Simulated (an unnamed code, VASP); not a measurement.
**C (Diamond): VASP beside the unnamed code**

One calculation is typed for both programs; each brings its own data sets and cutoff. How far apart do they land? The cell comes out of the VASP series on this material, whose earlier steps may have relaxed, scaled or displaced it; both programs get it as it stands.

Main program and level: unnamed code; plane waves, with VASP 6.6.1 beside it; relaxation of cell and atoms at LDA.

### Step 1. The starting structure

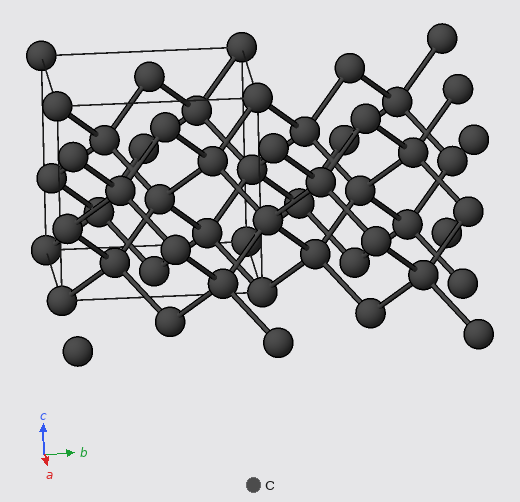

The starting structure, seen slightly off an axis (carbon dark grey). 2×2×1 cells are drawn. This picture shows the conventional cell, with its axes. Bonds to atoms that aren't drawn are left out. Some periodic images of atoms are drawn too.

### Step 2. The unnamed code: relaxation of cell and atoms, LDA

The unnamed code runs on its default PAW (the set named soft_2) files.

The relaxed volume is the usual yardstick between codes: its relative difference is about their pressure difference at one cell divided by the bulk modulus.

The input, input.yaml:

```yaml
crystal:
  lattice:
    - [0.0, 1.767786326, 1.767786326]
    - [1.767786326, 0.0, 1.767786326]
    - [1.767786326, 1.767786326, 0.0]
  atoms:
    - { symbol: C, position: [0.75, 0.75, 0.75] }
    - { symbol: C, position: [0.5, 0.5, 0.5] }
hamiltonian:
  xc: lda
  pseudopotentials: { kind: paw }
kpoints:
  mp_grid: { grid: [14, 14, 14] }
scf:
  occupations: { method: gaussian, width: 0.03 }
relax:
  f_tol: 0.01
  max_steps: 60
  cell: { stress_tol: 0.05 }
output:
  forces: true
  stress: true
  write_density: true
  write_potential: true
  elf: true
  volumetric_format: npy
```

On the command line:

```console
dft run input.yaml --threads 4 --pin off --max-ram 9216MiB --backend cpu --events-out ev --progress --plain --runs-dir out
```

Numbers of over 12 decimals in the logs are rounded to 6 here.

The log of the run:

```text
Engine: dft, x86_64-unknown-linux-gnu
Pseudopotentials: kind: paw
Pseudopotential: C, paw, valence charge 4, recommended cutoff 420 eV (normal), C.paw
Functional definition: SPW92
  exchange = slater_x
  correlation = pw_c
Crystal: 2 atoms, lattice volume = 11.049 Å³
Basis set: ecut = 420 eV, 181 PW (Γ)
Bands: 8, of which v1, the nominal top of the filled ones, is band 4 counted from 1 (3 counted from 0)
Symmetry: 48 space group operations
Space group: Fd-3m (ITA 227), of the structure as read, at distance tolerance 2.2e-5 Å
k-points: 104 of 2744
Non-local potential: C, projectors of the file, l = 0: 2, l = 1: 2, l = 2: 1
PAW form: soft (Blöchl's): semilocal exchange-correlation on the pseudo side does not see the compensation charge
PAW frozen core: C, regenerated for the run's functional, and the local potential with it (the file was generated under x = pbe(κ = 0.804, μ = 0.219515), c = pbe(β = 0.066725))
PAW one-centre angular grid: C, 110 points (default); XC on 64 Gauss nodes
Initial density: superposition of atomic densities (neutral atoms: chi_scale 0, normalization atom), corrected by the library's trained network
Initial wavefunctions: pseudopotential atomic-orbital guess
Functional: x = slater, c = lda
SCF iter   1: F=—  HF=-485.985705 eV  |F-HF|=—  |Δ(HF+E_count)|=         —  Δρ=7.46e-3  dr2=2.27e-3  ethr=1.77e-3  ⟨swp⟩=4.8  Hψ=5380  notcnv=0
preconditioner: auto → none  [insulator: Δε(μ)=4.153 eV  Ē_g=19.869 eV  σ=0.030 eV  W_gap=1.00  n_scr=0 (ndim 8)  ℏωp=31.6 eV  f_vac=0.000  D(μ)=0.00/eV (n_scr^D=0)  ε∞_Penn≈3.5]
SCF iter   2: F=—  HF=-485.985195 eV  |F-HF|=—  |Δ(HF+E_count)|=   5.10e-4  Δρ=3.51e-3  dr2=4.94e-4  ethr=2.83e-5  ⟨swp⟩=1.0  Hψ=1664  notcnv=0
SCF iter   3: F=—  HF=-485.985062 eV  |F-HF|=—  |Δ(HF+E_count)|=   1.33e-4  Δρ=9.62e-5  dr2=7.95e-7  ethr=6.17e-6  ⟨swp⟩=1.0  Hψ=832  notcnv=0
SCF iter   4: F=—  HF=-485.985062 eV  |F-HF|=—  |Δ(HF+E_count)|=   4.50e-7  Δρ=3.22e-5  dr2=6.84e-8  ethr=9.94e-9  ⟨swp⟩=2.8  Hψ=1224  notcnv=0
iter 5 did not close the SCF: its close was put off for the readings that it lacked (scf_convergence_deferred on its scf_iter line)
SCF iter   5: F=-485.985062 eV  HF=-485.985062 eV  |F-HF|=3.79e-9  |Δ(HF+E_count)|=   1.06e-8  Δρ=8.27e-6  dr2=6.37e-9  ethr=8.55e-10  ⟨swp⟩=2.0  Hψ=1246  notcnv=0
SCF iter   6: F=-485.985062 eV  HF=-485.985062 eV  |F-HF|=1.93e-12  |Δ(HF+E_count)|=   2.75e-9  Δρ=8.32e-7  dr2=1.51e-11  ethr=7.97e-11  ⟨swp⟩=4.2  Hψ=3721  notcnv=0
SCF 1 converged in 6 iterations: F = -485.985062 eV  dr2 = 1.51e-11
  greatest PAW one-centre occupation: 0.640 electrons in one spin orbital (limit 2), on the C atom at site 1 (counted from 0), in its partial waves of l = 0
relax step   1: F+E_penalty+E_count = -485.98506239 eV  Δ(F+E_penalty+E_count) = +0.000e0 eV  max|allowed force component| = 4.626e-17 eV/Å  Δτ_max = 0.0000 Å  P = -1.518 GPa  Ω = 11.049 Å³  (6 SCF iters, accepted)
[...]
relax step   2: F+E_penalty+E_count = -485.98538256 eV  Δ(F+E_penalty+E_count) = -3.202e-4 eV  max|allowed force component| = 5.551e-17 eV/Å  Δτ_max = 0.0000 Å  P = -0.584 GPa  Ω = 11.027 Å³  energy of the carried Pulay correction = +1.780e-4 eV  (6 SCF iters, dr2 threshold 2.00e-7 eV, accepted)
[...]
relax step   3: F+E_penalty+E_count = -485.98551799 eV  Δ(F+E_penalty+E_count) = -1.354e-4 eV  max|allowed force component| = 3.816e-17 eV/Å  Δτ_max = 0.0000 Å  P = +0.002 GPa  Ω = 11.014 Å³  energy of the carried Pulay correction = +2.889e-4 eV  (7 SCF iters, dr2 threshold 2.00e-7 eV, accepted)
[...]
relax step   4: F+E_penalty+E_count = -485.98526587 eV  Δ(F+E_penalty+E_count) = +2.521e-4 eV  max|allowed force component| = 1.110e-16 eV/Å  Δτ_max = 0.0000 Å  P = -0.035 GPa  Ω = 11.014 Å³  stress off target by 3.49e-2 GPa  SCF on the basis re-selected at this cell (its energy is not comparable with the rows above)  (7 SCF iters)
basis re-selected at this cell: Δ(F+E_penalty+E_count) = +2.521e-4 eV, ΔP = -0.037 GPa vs the last step (what re-selecting the basis moved, of the pressure what is left beyond the Pulay correction that the steps carried, after the strain that the cell walked since its last selection, with what the two solves' SCF thresholds leave and, on support functions, any second-order correction that the steps lacked; it is no m [...]
SCF converged after 7 iterations
Free energy (F): -485.985266 eV
Harris-Foulkes:  -485.985266 eV  (|F-HF|=5.68e-14)
Internal energy: -485.985266 eV  (E = F + TS)
E sigma→0 (E₀):  -485.985266 eV
Fermi energy:    15.687328 eV
--- Per-component energies (eV) ---
  E_band       = 36.055468
  E_kinetic    = 186.498526
  E_local      = -122.225286  (includes V_loc(G=0)·N_el)
  E_nonlocal   = 55.776088
  E_hartree    = 26.160181
  E_xc         = -97.210174
  E_vxc        = -121.031211  (∫ρ·V_xc dr)
  E_paw        = -183.708426  (= ΣΔE_a)
  E_vpaw       = -15.283028  (= ΣTr[D̂ρ^β])
  E_aug_tail   = 0.000017  (compensation charges beyond the density's cutoff)
  E_ewald      = -351.401857
  E_core_change = 0.125665  (= ΣΔE_core)
  E_smearing   = -0.000000  (= −TS)
  E_closure    = 0.000000  (closes the sum)
  Σ components = -485.985266   (vs F -485.985266, Δ=0.00e0)
--- Forces (eV/Å), atoms counted from 1 ---
  atom   1  C      0.00000000     0.00000000     0.00000000
  atom   2  C     -0.00000000    -0.00000000    -0.00000000
  max |Σ_I F_I| component: 4.39e-17 eV/Å
--- Stress (GPa, compression-positive) ---
       -0.034891      -0.000000      -0.000000
       -0.000000      -0.034891      -0.000000
       -0.000000      -0.000000      -0.034891
  P = ⅓ Tr σ = -0.0349 GPa (-0.349 kbar)
--- Band table (eV; the first three rows and the last of 104) ---
  k-point 0: bands = ["-8.1264", "13.6017", "13.6017", "13.6017", "19.2250", "19.2250", "19.2250", "27.7732"]
  k-point 1: bands = ["-7.9825", "12.6510", "13.3489", "13.3489", "19.5497", "19.5497", "19.8069", "27.8542"]
  k-point 2: bands = ["-7.5519", "10.5808", "12.7633", "12.7633", "20.3117", "20.3117", "20.8432", "28.0886"]
  k-point 103: bands = ["1.5892", "1.5892", "5.0914", "5.0914", "23.4858", "23.4858", "26.9545", "26.9545"]
--- Relaxed structure (3 steps of the walk, 3 accepted, 1 SCFs on fresh bases) ---
  F+E_penalty+E_count = -485.98526587 eV   max|allowed force component| = 1.110e-16 eV/Å   (the final SCF, on the basis selected at the relaxed cell)
  cell:  # Å, volume = 11.0138 Å³
    - [0, 1.765909, 1.765909]
    - [1.765909, 0, 1.765909]
    - [1.765909, 1.765909, 0]
  atoms:
    - { symbol: C, position: [0.75, 0.75, 0.75] }
    - { symbol: C, position: [0.5, 0.5, 0.5] }
```

It took 0.6 s on 4 threads of Intel Xeon 6975P-C (Granite Rapids), shared host; peak memory 0.32 GiB; 1.6 s of CPU time.

### Step 3. VASP: relaxation of cell and atoms, LDA

The same cell, functional (in two slightly different forms), mesh and smearing now go to VASP, with its own data sets and cutoff.

Lines of VASP's logs that name or quote its potential files are left out.

The input, INCAR:

```
SYSTEM = C
PREC = Accurate
ENCUT = 520
EDIFF = 1E-07
NELM = 100
ISMEAR = 0
SIGMA = 0.03
LREAL = .FALSE.
ALGO = Normal
GGA = CA
NBANDS = 10
LORBIT = 11
LWAVE = .FALSE.
LCHARG = .FALSE.
KPAR = 8
IBRION = 2
NSW = 50
ISIF = 3
EDIFFG = -0.002
```

The input, POSCAR:

```
C
1.0
    0.0000000000      1.7677863260      1.7677863260
    1.7677863260      0.0000000000      1.7677863260
    1.7677863260      1.7677863260      0.0000000000
C
2
Direct
    0.7500000000      0.7500000000      0.7500000000
    0.5000000000      0.5000000000      0.5000000000
```

The input, KPOINTS:

```
Automatic mesh
0
Gamma
14 14 14
0 0 0
```

The projector-augmented-wave data sets are C (LDA family, release 64).

On the command line:

```console
mpirun -np 8 vasp_std
```

The log of the run:

```text
[banner, memory and clock lines left out]
running    8 mpi-ranks, on    1 nodes
 distrk:  each k-point on    1 cores,    8 groups
 distr:  one band on    1 cores,    1 groups

 POSCAR found type information on POSCAR C
 POSCAR found :  1 types and       2 ions
|                                                                             |
|           W    W    AA    RRRRR   N    N  II  N    N   GGGG   !!!           |
|           W    W   A  A   R    R  NN   N  II  NN   N  G    G  !!!           |
|           W    W  A    A  R    R  N N  N  II  N N  N  G       !!!           |
|           W WW W  AAAAAA  RRRRR   N  N N  II  N  N N  G  GGG   !            |
|           WW  WW  A    A  R   R   N   NN  II  N   NN  G    G                |
|           W    W  A    A  R    R  N    N  II  N    N   GGGG   !!!           |
|                                                                             |
|     For optimal performance we recommend to set                             |
|       NCORE = 2 up to number-of-cores-per-socket                            |
|     NCORE specifies how many cores store one orbital (NPAR=cpu/NCORE).      |
|     This setting can greatly improve the performance of VASP for DFT.       |
|     The default, NCORE=1 might be grossly inefficient on modern             |
|     multi-core architectures or massively parallel machines. Do your        |
|     Unfortunately you need to use the default for GW and RPA                |
|     calculations (for HF NCORE is supported but not extensively tested      |
|     yet).                                                                   |
|                                                                             |

 LDA part: xc-table for (Slater(with rela. corr.)+CA(PZ))
 , standard interpolation
 POSCAR, INCAR and KPOINTS ok, starting setup
 FFT: planning ... GRIDC
 FFT: planning ... GRID_SOFT
 FFT: planning ... GRID
 WAVECAR not read
 entering main loop
       N       E                     dE             d eps       ncg     rms          rms(c)
DAV:   1    -0.289456672219E+01   -0.28946E+01   -0.47877E+03  2240   0.764E+02
DAV:   2    -0.208092163024E+02   -0.17915E+02   -0.17530E+02  2752   0.126E+02
DAV:   3    -0.211059554312E+02   -0.29674E+00   -0.29582E+00  2434   0.130E+01
DAV:   4    -0.211066067382E+02   -0.65131E-03   -0.65128E-03  2290   0.690E-01
DAV:   5    -0.211066076062E+02   -0.86804E-06   -0.86804E-06  2358   0.241E-02    0.589E+00
DAV:   6    -0.204678889842E+02    0.63872E+00   -0.36671E-01  2170   0.448E+00    0.342E+00
DAV:   7    -0.202456834827E+02    0.22221E+00   -0.43023E-01  2246   0.486E+00    0.757E-01
DAV:   8    -0.202455008293E+02    0.18265E-03   -0.89297E-03  2220   0.851E-01    0.263E-02
DAV:   9    -0.202454890695E+02    0.11760E-04   -0.32943E-05  2360   0.482E-02    0.195E-02
DAV:  10    -0.202454904958E+02   -0.14262E-05   -0.17240E-06  2288   0.118E-02    0.450E-03
DAV:  11    -0.202454904398E+02    0.56009E-07   -0.55493E-08  1634   0.197E-03
   1 F= -.20245490E+02 E0= -.20245490E+02  d E =-.202455E+02
 curvature:   0.00 expect dE= 0.000E+00 dE for cont linesearch  0.000E+00
 trial: gam= 0.00000 g(F)=  0.642E-48 g(S)=  0.287E-05 ort = 0.000E+00 (trialstep = 0.100E+01)
 search vector abs. value=  0.287E-05
 bond charge predicted
       N       E                     dE             d eps       ncg     rms          rms(c)
DAV:   1    -0.202454910858E+02   -0.58998E-06   -0.57531E-05  2224   0.662E-02    0.678E-03
DAV:   2    -0.202454903920E+02    0.69374E-06   -0.78633E-07  2234   0.751E-03    0.374E-03
DAV:   3    -0.202454900691E+02    0.32296E-06   -0.49814E-07  2218   0.511E-03    0.484E-04
DAV:   4    -0.202454900642E+02    0.48495E-08   -0.64856E-09  1060   0.785E-04
   2 F= -.20245490E+02 E0= -.20245490E+02  d E =0.375557E-06
 trial-energy change:    0.000000  1 .order    0.000000   -0.000003    0.000004
 step:   0.4341(harm=  0.4341)  dis= 0.00000  next Energy=   -20.245491 (dE=-0.624E-06)
 bond charge predicted
       N       E                     dE             d eps       ncg     rms          rms(c)
DAV:   1    -0.202454914114E+02   -0.13424E-05   -0.18159E-05  2230   0.371E-02    0.386E-03
DAV:   2    -0.202454911540E+02    0.25742E-06   -0.24779E-07  2156   0.422E-03    0.214E-03
DAV:   3    -0.202454910827E+02    0.71311E-07   -0.15759E-07  1828   0.288E-03
   3 F= -.20245491E+02 E0= -.20245491E+02  d E =-.642948E-06
 curvature:  -0.22 expect dE=-0.188E-09 dE for cont linesearch -0.188E-09
 trial: gam=-0.01706 g(F)=  0.580E-47 g(S)=  0.866E-09 ort = 0.499E-07 (trialstep = 0.887E+00)
 search vector abs. value=  0.100E-09
 reached required accuracy - stopping structural energy minimisation
```

From OUTCAR (step 3):

```text
ion  position               nearest neighbor table
   1  0.750  0.750  0.750-   2 1.53   2 1.53   2 1.53   2 1.53
   2  0.500  0.500  0.500-   1 1.53   1 1.53   1 1.53   1 1.53

  LATTYP: Found a face centered cubic cell.
 ALAT       =     3.5355726520

 Subroutine GETGRP returns: Found 48 space group operations
 (whereof 24 operations were pure point group operations)

The static configuration has the point symmetry T_d .
 The point group associated with its full space group is O_h .

 Found    104 irreducible k-points:

   k-points           NKPTS =    104   k-points in BZ     NKDIM =    104   number of bands    NBANDS=     10

   dimension x,y,z NGX =    20 NGY =   20 NGZ =   20
   dimension x,y,z NGXF=    40 NGYF=   40 NGZF=   40

   ENCUT  =  520.0 eV  38.22 Ry    6.18 a.u.   4.65  4.65  4.65*2*pi/ulx,y,z

   NELECT =       8.0000    total number of electrons

 k-points in reciprocal lattice and weights: Automatic mesh
   0.00000000  0.00000000  0.00000000       0.000
   0.07142857  0.00000000  0.00000000       0.003
   0.14285714  0.00000000  0.00000000       0.003
   0.21428571  0.00000000  0.00000000       0.003
   0.28571429  0.00000000  0.00000000       0.003
   0.35714286  0.00000000  0.00000000       0.003
   0.42857143  0.00000000  0.00000000       0.003
   0.50000000  0.00000000  0.00000000       0.001
   0.07142857  0.07142857  0.00000000       0.002
[...]
-0.28571429  0.42857143  0.21428571       0.009
  -0.28571429  0.50000000  0.21428571       0.004

 average (electrostatic) potential at core
       1 -49.1194       2 -49.1194

 E-fermi :  10.2534

 k-point     1 :       0.0000    0.0000    0.0000
  band No.  band energies     occupation
      1     -11.5602      2.00000
      2      10.1099      2.00000
      3      10.1099      2.00000
      4      10.1099      2.00000
      5      15.7260      0.00000
      6      15.7260      0.00000
      7      15.7260      0.00000
      8      24.2682      0.00000
      9      29.4596      0.00000
    ...

 k-point     2 :       0.0714    0.0000    0.0000
  band No.  band energies     occupation
      1     -11.4164      2.00000
      2       9.1672      2.00000
      3       9.8602      2.00000
      4       9.8602      2.00000
      5      16.0521      0.00000
      6      16.0521      0.00000
      7      16.3081      0.00000
      8      24.3505      0.00000
      9      29.6938      0.00000
    ...

 k-point     3 :       0.1429    0.0000    0.0000
  band No.  band energies     occupation
      1     -10.9863      2.00000
      2       7.1047      2.00000
      3       9.2808      2.00000
      4       9.2808      2.00000
      5      16.8131      0.00000
      6      16.8131      0.00000
      7      17.3413      0.00000
      8      24.5865      0.00000
      9      30.2379      0.00000
    ...

  Total        0.0001094      0.0001094      0.0001094      0.0000000     -0.0000000      0.0000000
  in kB        0.0158617      0.0158617      0.0158617      0.0000000     -0.0000000      0.0000000
  external PRESSURE =       0.0158617 kB  Pullay stress =       0.0000000 kB

  energy-cutoff  :      520.00
  volume of cell :       11.05
      direct lattice vectors                 reciprocal lattice vectors
     0.000000000  1.767902969  1.767902969    -0.282820952  0.282820952  0.282820952
     1.767902969 -0.000000000  1.767902969     0.282820952 -0.282820952  0.282820952
     1.767902969  1.767902969  0.000000000     0.282820952  0.282820952 -0.282820952

 POSITION                                       TOTAL-FORCE (eV/Angst)
 -----------------------------------------------------------------------------------
      2.65185      2.65185      2.65185        -0.000000     -0.000000     -0.000000
      1.76790      1.76790      1.76790         0.000000      0.000000      0.000000
 -----------------------------------------------------------------------------------
    total drift:                                0.000000     -0.000000      0.000000

  FREE ENERGIE OF THE ION-ELECTRON SYSTEM (eV)
  ---------------------------------------------------
  free  energy   TOTEN  =       -20.2454910827 eV

  energy  without entropy=      -20.2454910827  energy(sigma->0) =      -20.24549108

 reached required accuracy - stopping structural energy minimisation

 total charge
# of ion       s       p       d       tot
------------------------------------------
    1        0.823   1.781   0.000   2.604
    2        0.823   1.781   0.000   2.604
--------------------------------------------------
tot          1.646   3.561   0.000   5.208

[... 3 further parts left out ...]
```

CONTCAR:

```
C
   1.00000000000000
     0.0000000000000000    1.7679029686274756    1.7679029686274756
     1.7679029686274756   -0.0000000000000000    1.7679029686274756
     1.7679029686274756    1.7679029686274756    0.0000000000000000
  C
     2
Direct
     0.7500000000000000    0.7500000000000000    0.7500000000000000
     0.5000000000000000    0.5000000000000000    0.5000000000000000
```

### Step 4. Comparison

Known differences besides the PAW data sets themselves: the two LDA forms differ slightly; both relaxations stop at a tolerance, which leaves soft axes loose, and VASP keeps its plane-wave basis; the cutoff is 420 eV in the unnamed code and 520 eV in VASP; the unnamed code makes its cores anew for this functional, VASP keeps those of its LDA data sets; the unnamed code adds a Pulay correction to the stress that steers its cell, VASP none. Total energies have different zeros and are not compared.

Compared:

```
                                         quantity  unnamed  VASP  difference
                                      volume (Å³)   11.01  11.05     -0.34 %
edge a after relaxation, in the typed setting (Å)   2.497  2.500     -0.11 %
```

The walks stopped with -0.03 GPa left in the unnamed code and 0.00 GPa in VASP; each walk ends within a tolerance, so the volume difference is uncertain by about these residues over the bulk modulus, most in soft cells.

### Step 5. What came out

* difference in volume (relaxation of cell and atoms, LDA): -0.34 %

**Reading.** The difference in volume is -0.34 % (relaxation of cell and atoms, LDA), within the 1.2 % picked in this series as the mark of a large difference, as far as the stopping tolerances let one tell. How closely two codes agree says nothing of how well the functional describes the real material.

[Lines on the potential files, build, host, timing and source positions are cut from VASP's logs without a mark.]

[Logs are printed without paths, hosts, clocks, repeated set-up lines and the standing remarks that a program may print on its own settings, such as how far it seeks lower states.]

[Hosts, paths, dates, database ids (printed as entryN), source tags and the programs' standing remarks are cut or masked in the printed files.]
